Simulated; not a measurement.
The crystal is Zr3N4 (R-3m).

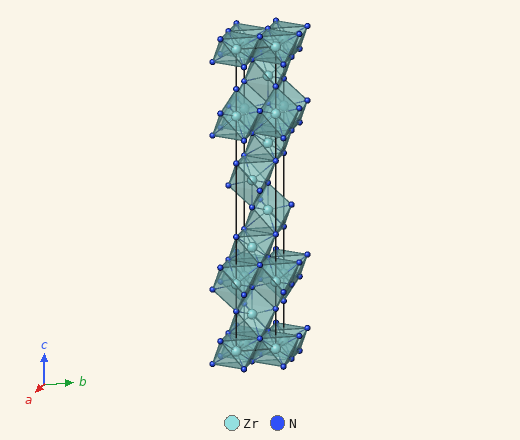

The structure (zirconium light teal, nitrogen blue). Some periodic images of atoms are drawn too.

```
Zr N
1.0
     1.71772    0.99173    8.45069
    -1.71772    0.99173    8.45069
     0.00000   -1.98345    8.45069
Zr N
3 4
Direct
  0.22195 0.22195 0.22195
  0.77805 0.77805 0.77805
  0.00000 0.00000 0.00000
  0.62178 0.62178 0.62178
  0.86794 0.86794 0.86794
  0.13206 0.13206 0.13206
  0.37822 0.37822 0.37822
```

The cell and positions are those that the Materials Project relaxed with its own functionals (PBE, PBE+U or r2SCAN), kept fixed.

Gaps computed with an electronic-structure code without a self-energy: LDA 1.04 eV and PBE0 2.62 eV. The mean ε∞ by LDA perturbation theory is 11.07.

What gap should G0W0 on LDA give (6×6×6 mesh, 684 empty bands, screening to 230 eV, PAW set soft_1 files)?

About 1.73 eV: on its mesh the run moves the gap from 1.04 eV by +0.69 eV. Among the scalar-relativistic levels given, LDA is nearest (−0.69 eV). One-shot corrections scale roughly with one over ε∞, here 0.09. Bands and cutoff are finite, so the gap is not at the basis limit. The miss can reach some tenths of an eV and take either sign; the mesh is an error of its own. The many-body steps are scalar-relativistic: spin-orbit coupling is not in them.

Measured cost of this study's runs, whether or not they are used above (Zr3N4, 7 atoms, cutoff 420 eV), all on 1 × NVIDIA H100 80GB HBM3 (shared by up to 3 runs) with 4 threads of AMD EPYC 7R13 (Zen 3), shared host:

| run | level | k-mesh | empty bands | screening cutoff | frequencies | wall time |
| --- | --- | --- | --- | --- | --- | --- |
| SCF and bands | LDA | 8×8×8 | – | – | – | 9.7 s |
| G0W0 | LDA | 6×6×6 | 684 | 230 eV | contour deformation | 5.4 min |
| dielectric response | LDA | 8×8×8 | – | – | – | 68 s |
| SCF and bands | PBE0 | 6×6×6 | – | – | – | 33 s |

[Paths, hosts, dates, memory and timing lines, banners, echoed tables and standing remarks are left out of the program output.]

[Logs are printed without paths, hosts, clocks, repeated set-up lines and the standing remarks that a program may print on its own settings, such as how far it seeks lower states.]

[Runs of the session that timed out or met a known fault of the program may be left out.]

[Cells called generated may have been cut or substituted from an entry of the Crystallography Open Database or the Materials Project.]

[Hosts, paths, dates, database ids (printed as entryN), source tags and the programs' standing remarks are cut or masked in the printed files.]
